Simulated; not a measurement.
# Neighbours in CdSe, shell by shell

Cadmoselite (CdSe), hexagonal, space group P6₃mc (No. 186), with a = 4.323 Å and c = 7.066 Å. The picture shows the structure after relaxing cell and atoms with PBE with D4 dispersion.

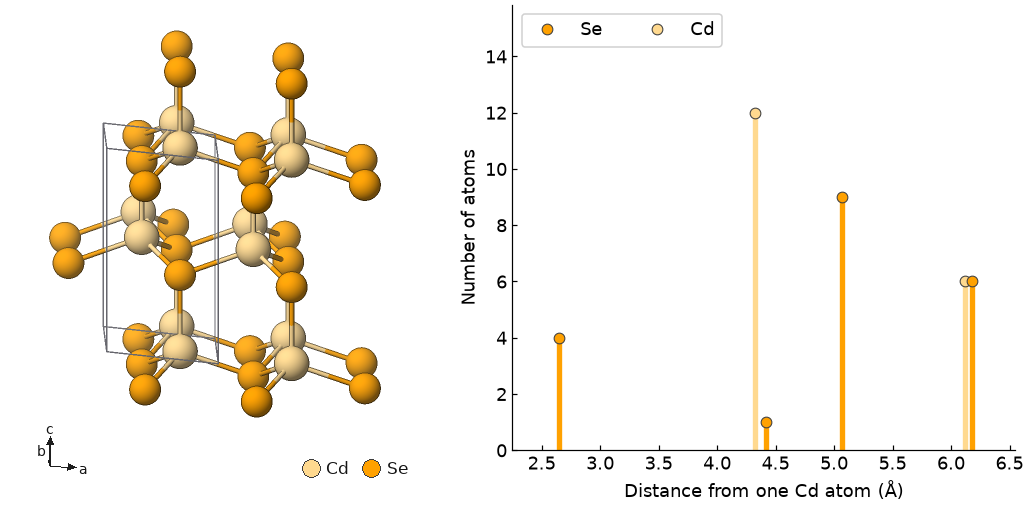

Counting outward from one Cd, the atoms come in shells: 4 Se at 2.65 Å, 12 Cd at 4.32 Å, 1 Se at 4.41 Å and 9 Se at 5.07 Å. A pair distribution function has its peaks at these distances, each broadened by the atoms' motion. The nearest other Cd atoms lie 4.32 Å away, 1.63 times as far as the first shell.

| distance (Å) | element | atoms |
| --- | --- | --- |
| 2.648 | Se | 4 |
| 4.324 | Cd | 12 |
| 4.415 | Se | 1 |
| 5.070 | Se | 9 |
| 6.115 | Cd | 6 |
| 6.179 | Se | 6 |

Cost of the run (cell relaxation, PBE-D4, CdSe, 4 atoms, k-mesh 7×7×4, cutoff 420 eV): 7.9 s of wall time on 4 threads of Arm Neoverse V2, shared host.
